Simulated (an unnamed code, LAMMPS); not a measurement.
# Elastic response of glassy CaAl2SiO6 (110 atoms): runs compared

Aim: relax glassy CaAl2SiO6 (110 atoms), then change its volume and shape to read moduli from the stress.

Computed with the unnamed code: Kohn-Sham DFT, PBE, PAW (set soft_2), plane waves.

## (1) The cell as built

The cell holds 110 atoms: 22 Al, 11 Ca, 66 O and 11 Si. Cell: a = 11.054 Å, b = 11.054 Å, c = 11.054 Å, α = 90.0°, β = 90.0°, γ = 90.0°. 110 atoms (22 Al, 11 Ca, 66 O, 11 Si) placed at random at 2.9 g/cm³, melted at 4500 K for 20 ps at fixed volume with the Morse and Coulomb pair potential with partial charges (Pedone, Malavasi, Menziani, Cormack and Segre, J. Phys. Chem. B 110, 11780 (2006)). Quenched from 4500 K to 300 K at 10 K/ps and fixed volume, held 20 ps at zero pressure.

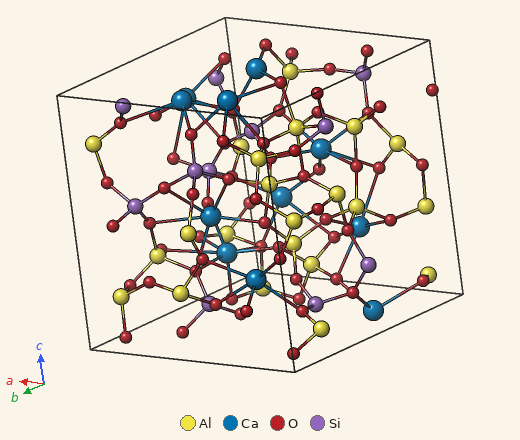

The cell as built. Bonds to atoms that aren't drawn are left out. Some periodic images of atoms are drawn too.

What the set-up can't give: The quench rate of 10 K/ps is many orders above laboratory rates, so the cell is likely richer in defects and strain than a real sample. The starting topology of bonds comes from the classical model, and needn't be the one that DFT or experiment would give. Sampling is at Γ alone.

## (2) The reference run

The reference is a single point at the end of the relaxation.

Every strained cell starts from the geometry of this run, and its atoms are relaxed with the cell held.

Its input, with most atom lines left out:

```yaml
crystal:
  lattice:
    - [11.00922, 0.10278, 0.05299]
    - [0.10278, 11.30332, 0.03281]
    - [0.05299, 0.03281, 11.39749]
  atoms:
    - { symbol: Al, position: [0.20342, 0.28974, 0.42111] }
    - { symbol: Al, position: [0.07994, 0.79818, 0.52567] }
    - { symbol: Al, position: [0.96059, 0.8711, 0.76481] }
    - { symbol: Al, position: [0.59511, 0.12937, 0.8703] }
    - { symbol: Al, position: [0.06933, 0.75597, 0.08823] }
    - { symbol: Al, position: [0.78872, 0.24095, 0.02918] }
    - { symbol: Al, position: [0.86937, 0.9439, 0.19069] }
    [... atom lines 8 to 110 left out ...]
kpoints:
  mp_grid: { grid: [1, 1, 1] }
hamiltonian:
  xc: pbe
scf:
  occupations: { method: fermi_dirac, width: 0.05 }
output:
  forces: true
  stress: true
  populations: intrinsic
  dos:
    method: { smearing: { sigma: 0.15 } }
    de: 0.1
    projected: { site_lists: { Al: [Al], Ca: [Ca], O: [O], Si: [Si] } }
  eigenvalues: true
  write_density: true
  write_potential: true
  volumetric_format: npy
  elf: true
```

| Property | Result |
| --- | --- |
| free energy per atom | -694.6202 eV/atom |
| r.m.s. force component | 0.00673 eV/Å |
| pressure | 0.01098 GPa |

Filled and empty levels are parted by 3.51 eV (at Γ alone); a semilocal functional tends to put such gaps too low. In a disordered cell it changes from sample to sample, and tail or defect levels can set it.

## (3) The runs

Each row is one run, on 4 threads of Intel Xeon Platinum 8375C at 2.90GHz (Ice Lake), shared host. The free energy is the program's total, comparable only between runs with the same functional, potentials and atoms.

```tsv
run	atoms	outcome	ionic steps, all passes	free energy (eV)	time	host memory (GiB)
Single point at the start	110	converged	-	-76399.692	10 s	1.9
Cell and atoms relaxed	110	converged	25	-76408.223	5.3 min	2.0
Single point at the relaxed geometry	110	converged	-	-76408.223	25 s	2.0
Volume -3 %	110	converged	9	-76407.914	2.4 min	2.0
Volume +3 %	110	converged	15	-76407.990	4.4 min	2.1
Volume -6 %	110	converged	15	-76406.958	4 min	1.9
Volume +6 %	110	converged	13	-76407.294	3.7 min	2.1
Volume -10 %	110	converged	27	-76404.941	6.4 min	1.8
Stretched by 1 % along x	110	converged	6	-76408.165	93 s	2.0
Compressed by 1 % along x	110	converged	7	-76408.160	1.8 min	2.0
Sheared by 2 % in xy	110	converged	8	-76408.154	2.2 min	2.0
```

In some runs the program notes that the SCF threshold is loose for the stress.

## (4) Pressure against volume

Atoms are relaxed at each volume, in the scaled cell.

```tsv
volume change (%)	volume (Å³/atom)	energy change (meV/atom)	pressure (GPa)	largest move on relaxing (Å)	bonds	gap (eV)
-10	11.603	29.83	7.51	1.11	209	3.83
-6	12.119	11.50	4.95	0.62	207	3.71
-3	12.506	2.81	2.33	0.39	205	3.59
+0	12.892	0.00	0.01	-	202	3.51
+3	13.279	2.12	-1.70	0.35	200	3.34
+6	13.666	8.44	-3.54	0.49	200	3.21
```

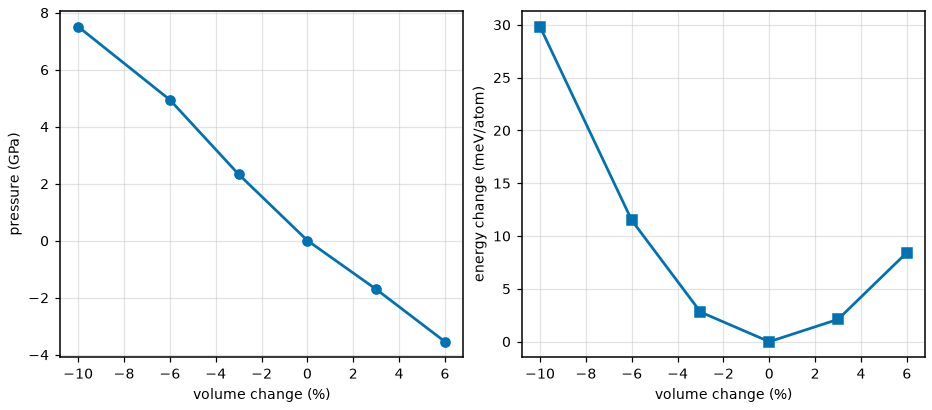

Pressure and energy against volume.

## (5) Uniaxial strain and shear

Stress (GPa, compression positive) less that of the relaxed cell, atoms relaxed:

```tsv
strain	xx	yy	zz	xy	energy change (meV/atom)
stretched by 1 % along x	-1.258	-0.539	-0.512	-0.067	0.53
compressed by 1 % along x	1.241	0.524	0.535	0.085	0.57
sheared by 2 % in xy	-0.207	-0.123	0.113	-0.663	0.62
```

## (6) Outcome

The bulk modulus, from the slope of pressure against ln V over the three points nearest the relaxed volume, is 67.3 GPa; between neighbouring points the slope runs 59, 83, 76, 58 and 64 GPa from the smallest volume up, without a steady fall, so no pressure derivative is given, and the cell yields more easily when compressed beyond -6 %. The count of bonds runs from 200 to 209 over the series, so at some points contacts cross the cutoffs. At -10 % and -6 % some atom moved by over 0.5 Å on relaxing, so those points may sit in another local minimum. The gap goes from 3.83 eV at the smallest volume to 3.21 eV at the largest, -3.8 eV per unit of ln V by a straight line, on the run's k-points. In the Cartesian axes of the cell, finite differences give C11 = 125, C12 = 53.1, C13 = 52.4 and C66 = 33.2 GPa (the shear of 2 % is the engineering strain, εxy = 0.01). The mean of C11, C12 and C13, which equals the bulk modulus in a cubic or isotropic solid, is 76.8 GPa: it lies 14 % over the bulk modulus from the volumes. For an isotropic solid C66 would equal (C11 − C12)/2 = 35.9 GPa; so small a sample needn't be isotropic, and C66 rests on one shear. With the bulk modulus and C66 as K and G, Young's modulus would be about 85 GPa and Poisson's ratio 0.29.

Caveats: Strains are finite and relaxations stop at the force tolerance of the input, which can leave moduli too stiff; they are those of a static cell at zero temperature. Volumes are changed with the cell's shape held, so in an anisotropic solid the modulus lies over the one under free hydrostatic load. The program notes that the SCF threshold of the relaxations is loose for the stress.

The DFT runs together took 32 min of wall time.

[Logs are printed without paths, hosts, clocks, repeated set-up lines and the standing remarks that a program may print on its own settings, such as how far it seeks lower states.]

[Hosts, paths, dates, database ids (printed as entryN), source tags and the programs' standing remarks are cut or masked in the printed files.]
